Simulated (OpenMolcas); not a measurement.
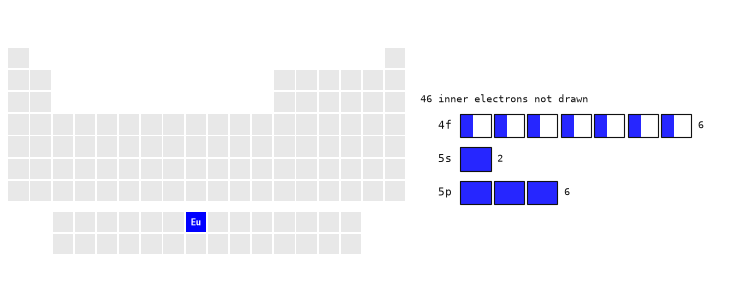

*Left, the place of europium in the periodic table; right, the outer shells of the leading configuration of the lowest level: a box for each of the 2l + 1 orbitals, shaded by the share of the shell that is filled, with the electron count at the right.*

Multiconfigurational calculation: Eu³⁺ (part 1 of 2)

System: Eu³⁺, among 6 point charges of −1.5 e at 2.9 Å, trigonal antiprism (D3d), axial distortion 1.2, whose field is part of the energies.
Method: state-averaged CASSCF, active space 6 electrons in the shell 4f, basis ANO-RCC-VDZP, DKH2 scalar Hamiltonian, spin-orbit coupling by RASSI with atomic mean-field integrals (OpenMolcas).

## Input file
```
&GATEWAY
Coord
1

Eu 0.0 0.0 0.0
Basis=ANO-RCC-VDZP
Group=XYZ
NoMove
AngMom=0.0 0.0 0.0
AMFI
XField
3 Angstrom 0
0.000000 2.642710 1.194188 -1.500000
2.288654 -1.321355 1.194188 -1.500000
2.288654 1.321355 -1.194188 -1.500000
&SEWARD
&RASSCF
FileOrb=start.orb
Symmetry=1
Spin=7
nActEl=6 0 0
Inactive=15 12
Ras2=0 7
CIRoot=7 7 1
SDav=7
CIMx=300
Iter=120 100
PrWF=0.3
OrbListing=Nothing
MaxOrb=0
>>> COPY $Project.JobIph JOB001
&RASSCF
FileOrb=start.orb
Symmetry=1
Spin=5
nActEl=6 0 0
Inactive=15 12
Ras2=0 7
CIRoot=140 140 1
SDav=140
CIMx=300
Iter=120 100
PrWF=0.3
OrbListing=Nothing
MaxOrb=0
CIOnly
>>> COPY $Project.JobIph JOB002
&RASSCF
FileOrb=start.orb
Symmetry=1
Spin=3
nActEl=6 0 0
Inactive=15 12
Ras2=0 7
CIRoot=162 162 1
SDav=588
CIMx=300
Iter=120 100
PrWF=0.3
OrbListing=Nothing
MaxOrb=0
CIOnly
>>> COPY $Project.JobIph JOB003
&RASSI
NrOfJobIphs=2 7 77
1 2 3 4 5 6 7
1 2 3 4 5 6 7 8 9 10 11 12 13 14 15 16 17 18 19 20 21 22 23 24 25 26 27
28 29 30 31 32 33 34 35 36 37 38 39 40 41 42 43 44 45 46 47 48 49 50 51
52 53 54 55 56 57 58 59 60 61 62 63 64 65 66 67 68 69 70 71 72 73 74 75
76 77
IphNames
JOB001
JOB002
EJob
SpinOrbit
DIPRint=1.0
SOCoupling=1000.0
Subsets=2
Property=9
'ANGMOM' 1 'ANGMOM' 2 'ANGMOM' 3 'MLTPL  1' 1 'MLTPL  1' 2 'MLTPL  1' 3
'AMFI' 1 'AMFI' 2 'AMFI' 3
SOProperty=3
'ANGMOM' 1 'ANGMOM' 2 'ANGMOM' 3
```

The file start.orb holds starting orbitals from an earlier step. A driver script formed the levels outside the program, from RASSI's spin-orbit matrix and the active-space energies, averaged over the components of each term or state.

Hardware: 1 thread of Arm Neoverse V1, 24 GiB of memory available, shared host.

Launched with:
```bash
OMP_NUM_THREADS=1 MOLCAS_MEM=2252 MOLCAS_PROJECT=a pymolcas a.inp > a.log  # once for each step of the input, in one work folder
```

## Log (extracts)
```
--- SEWARD ---
Basis set label: EU.ANO-RCC...7S6P4D2F1G.

      Electronic valence basis set:
      ------------------
      Associated Effective Charge  63.000000 au
      Associated Actual Charge     63.000000 au
      Nuclear Model: Point charge

      Shell  nPrim  nBasis  Cartesian Spherical Contaminant
         s      25       7        X
         p      22       6        X
         d      15       4                 X
         f      11       2                 X
         g       4       1                 X
                  Relativistic Douglas-Kroll-Hess integrals:
                    - DKH order of Hamiltonian: 2
                    - DKH order of Properties : 0
                  Atomic mean-field integrals
--- RASSCF ---
Wave function specifications:
      -----------------------------

      Number of closed shell electrons          54
      Number of electrons in active shells       6
      Max number of holes in RAS1 space          0
      Max nr of electrons in RAS3 space          0
      Number of inactive orbitals               27
      Number of active orbitals                  7
      Number of secondary orbitals              34
      Spin quantum number                      3.0
      State symmetry                             1
Orbital specifications:
      -----------------------

      Symmetry species                           1   2
                                                ag  au
      Frozen orbitals                            0   0
      Inactive orbitals                         15  12
      Active orbitals                            0   7
      RAS1 orbitals                              0   0
      RAS2 orbitals                              0   7
      RAS3 orbitals                              0   0
      Secondary orbitals                        21  13
      Deleted orbitals                           0   0
      Number of basis functions                 36  32
      Number of CSFs                             7
      Number of root(s) required                 7
      Iter CI   SX   CI       RASSCF       Energy    max ROT     max BLB   max BLB  Level Ln srch  Step   QN
          iter iter root      energy       change     param      element    value   shift minimum  type update
 Nr of preliminary CI iterations:   1
      Total energies have been shifted. Add               -10000.00 au
        1   1    8    0  -838.29391430    0.00E+00   9.47E-02   10  23 2 -3.00E-01*  0.00   0.00    SX    NO
        2   1    9    0  -838.40260003   -1.09E-01* -7.19E-02   10  23 1 -1.48E-01*  0.28   0.00    SX    NO
        3   1    9    0  -838.43346827   -3.09E-02*  5.01E-02    9  25 2  1.02E-01*  0.00   0.00    SX    NO
        4   1    9    0  -838.44069368   -7.23E-03*  3.99E-02   12  25 2  7.41E-02*  0.20   0.00    SX    NO
        5   1    8    0  -838.44748113   -6.79E-03*  1.53E-02    9  25 2  5.68E-02*  0.04   0.58    LS   YES
        6   1    7    0  -838.45511583   -7.63E-03* -1.30E-03    9  25 2  6.85E-03*  0.10   1.09    QN   YES
        7   1    6    0  -838.45517277   -5.69E-05* -8.87E-04   16  22 2 -3.12E-04*  0.11   1.02    QN   YES
        8   1    6    0  -838.45517288   -1.14E-07* -3.92E-04   16  22 2  2.72E-04*  0.11   0.56    LS   YES
        9   1    5    0  -838.45517308   -1.94E-07* -2.49E-05   12  25 1  7.31E-05   0.11   1.00    QN   YES
       10   1    5    0  -838.45517308   -6.07E-09   1.24E-05   12  25 2  1.01E-05   0.11   0.98    QN   YES
      Convergence after 10 iterations
       11   1    5    0  -838.45517308   -2.73E-10   1.24E-05   13  26 1 -4.34E-06   0.11   0.98    QN   YES
      Natural orbitals and occupation numbers for root  1
      sym 2:   0.000000   1.000000   1.000000   1.000000   1.000000   1.000000   1.000000
      Natural orbitals and occupation numbers for root  2
      sym 2:   1.000000   0.000000   1.000000   1.000000   1.000000   1.000000   1.000000
      Natural orbitals and occupation numbers for root  3
      sym 2:   1.000000   0.000000   1.000000   1.000000   1.000000   1.000000   1.000000
::    RASSCF root number  1 Total energy: -10838.45770885
::    RASSCF root number  2 Total energy: -10838.45746413
::    RASSCF root number  3 Total energy: -10838.45529056
::    RASSCF root number  4 Total energy: -10838.45529056
::    RASSCF root number  5 Total energy: -10838.45365129
::    RASSCF root number  6 Total energy: -10838.45365129
::    RASSCF root number  7 Total energy: -10838.45315490
--- RASSCF ---
Wave function specifications:
      -----------------------------

      Number of closed shell electrons          54
      Number of electrons in active shells       6
      Max number of holes in RAS1 space          0
      Max nr of electrons in RAS3 space          0
      Number of inactive orbitals               27
      Number of active orbitals                  7
      Number of secondary orbitals              34
      Spin quantum number                      2.0
      State symmetry                             1
Orbital specifications:
      -----------------------

      Symmetry species                           1   2
                                                ag  au
      Frozen orbitals                            0   0
      Inactive orbitals                         15  12
      Active orbitals                            0   7
      RAS1 orbitals                              0   0
      RAS2 orbitals                              0   7
      RAS3 orbitals                              0   0
      Secondary orbitals                        21  13
      Deleted orbitals                           0   0
      Number of basis functions                 36  32
      Number of CSFs                           140
      Number of root(s) required               140
      Iter CI   SX   CI       RASSCF       Energy    max ROT     max BLB   max BLB  Level Ln srch  Step   QN
          iter iter root      energy       change     param      element    value   shift minimum  type update
 Nr of preliminary CI iterations:   1
        1   1    0    0-10838.23186041    0.00E+00   0.00E+00   17  30 2 -1.65E-02*  0.00   0.00    SX    NO
      Natural orbitals and occupation numbers for root  1
      sym 2:   0.767582   0.778247   0.908561   0.924009   0.908155   0.892103   0.821343
      Natural orbitals and occupation numbers for root  2
      sym 2:   0.767830   0.777941   0.924093   0.907189   0.909546   0.891940   0.821461
      Natural orbitals and occupation numbers for root  3
      sym 2:   0.763487   0.924971   0.819498   0.874646   0.794258   0.915426   0.907714
::    RASSCF root number  1 Total energy: -10838.34504266
::    RASSCF root number  2 Total energy: -10838.34504266
::    RASSCF root number  3 Total energy: -10838.34436356
::    RASSCF root number  4 Total energy: -10838.34436356
::    RASSCF root number  5 Total energy: -10838.34416528
::    RASSCF root number  6 Total energy: -10838.32917517
::    RASSCF root number  7 Total energy: -10838.32915764
::    RASSCF root number  8 Total energy: -10838.32915764
::    RASSCF root number  9 Total energy: -10838.32910727
::    RASSCF root number 10 Total energy: -10838.32910727
::    RASSCF root number 11 Total energy: -10838.32906705
::    RASSCF root number 12 Total energy: -10838.32878115
::    RASSCF root number 13 Total energy: -10838.32872486
::    RASSCF root number 14 Total energy: -10838.32872486
::    RASSCF root number 15 Total energy: -10838.32860169
::    RASSCF root number 16 Total energy: -10838.32860169
::    RASSCF root number 17 Total energy: -10838.32834715
::    RASSCF root number 18 Total energy: -10838.32831134
::    RASSCF root number 19 Total energy: -10838.32827688
::    RASSCF root number 20 Total energy: -10838.32827688
::    RASSCF root number 21 Total energy: -10838.32825097
::    RASSCF root number 22 Total energy: -10838.32825097
::    RASSCF root number 23 Total energy: -10838.32400248
::    RASSCF root number 24 Total energy: -10838.32400248
::    RASSCF root number 25 Total energy: -10838.32323340
::    RASSCF root number 26 Total energy: -10838.32322539
::    RASSCF root number 27 Total energy: -10838.32261365
::    RASSCF root number 28 Total energy: -10838.32261365
::    RASSCF root number 29 Total energy: -10838.32215521
::    RASSCF root number 30 Total energy: -10838.32215521
--- RASSCF ---
Wave function specifications:
      -----------------------------

      Number of closed shell electrons          54
      Number of electrons in active shells       6
      Max number of holes in RAS1 space          0
      Max nr of electrons in RAS3 space          0
      Number of inactive orbitals               27
      Number of active orbitals                  7
      Number of secondary orbitals              34
      Spin quantum number                      1.0
      State symmetry                             1
Orbital specifications:
      -----------------------

      Symmetry species                           1   2
                                                ag  au
      Frozen orbitals                            0   0
      Inactive orbitals                         15  12
      Active orbitals                            0   7
      RAS1 orbitals                              0   0
      RAS2 orbitals                              0   7
      RAS3 orbitals                              0   0
      Secondary orbitals                        21  13
      Deleted orbitals                           0   0
      Number of basis functions                 36  32
      Number of CSFs                           588
      Number of root(s) required               162
      Iter CI   SX   CI       RASSCF       Energy    max ROT     max BLB   max BLB  Level Ln srch  Step   QN
          iter iter root      energy       change     param      element    value   shift minimum  type update
 Nr of preliminary CI iterations:   1
        1   1    0    0-10838.22435769    0.00E+00   0.00E+00   17  30 2 -1.83E-02*  0.00   0.00    SX    NO
      Natural orbitals and occupation numbers for root  1
      sym 2:   0.838796   0.851386   0.860963   0.871134   0.871134   0.851386   0.855200
      Natural orbitals and occupation numbers for root  2
      sym 2:   0.828706   0.847271   0.870340   0.876158   0.867436   0.855656   0.854433
      Natural orbitals and occupation numbers for root  3
      sym 2:   0.828730   0.847205   0.870062   0.867745   0.876186   0.855553   0.854519
::    RASSCF root number  1 Total energy: -10838.25122812
::    RASSCF root number  2 Total energy: -10838.25121194
::    RASSCF root number  3 Total energy: -10838.25121194
::    RASSCF root number  4 Total energy: -10838.24673503
::    RASSCF root number  5 Total energy: -10838.24670955
::    RASSCF root number  6 Total energy: -10838.24670955
::    RASSCF root number  7 Total energy: -10838.24663712
::    RASSCF root number  8 Total energy: -10838.24663712
::    RASSCF root number  9 Total energy: -10838.24655999
::    RASSCF root number 10 Total energy: -10838.24644752
::    RASSCF root number 11 Total energy: -10838.24633178
::    RASSCF root number 12 Total energy: -10838.24633178
::    RASSCF root number 13 Total energy: -10838.24614202
::    RASSCF root number 14 Total energy: -10838.24614202
::    RASSCF root number 15 Total energy: -10838.24591782
::    RASSCF root number 16 Total energy: -10838.24591570
::    RASSCF root number 17 Total energy: -10838.24565588
::    RASSCF root number 18 Total energy: -10838.24565588
::    RASSCF root number 19 Total energy: -10838.24535318
::    RASSCF root number 20 Total energy: -10838.24535318
::    RASSCF root number 21 Total energy: -10838.24499431
::    RASSCF root number 22 Total energy: -10838.24499429
::    RASSCF root number 23 Total energy: -10838.24454486
::    RASSCF root number 24 Total energy: -10838.24454486
::    RASSCF root number 25 Total energy: -10838.24393887
::    RASSCF root number 26 Total energy: -10838.24393887
::    RASSCF root number 27 Total energy: -10838.24168419
::    RASSCF root number 28 Total energy: -10838.24166328
::    RASSCF root number 29 Total energy: -10838.24166328
::    RASSCF root number 30 Total energy: -10838.24160480
```

(Continued in part 2.) Outcome of the run: converged.

Cost: the OpenMolcas run behind this took 62 s on one thread of Arm Neoverse V1. The machine was shared with other jobs, which can slow a run.
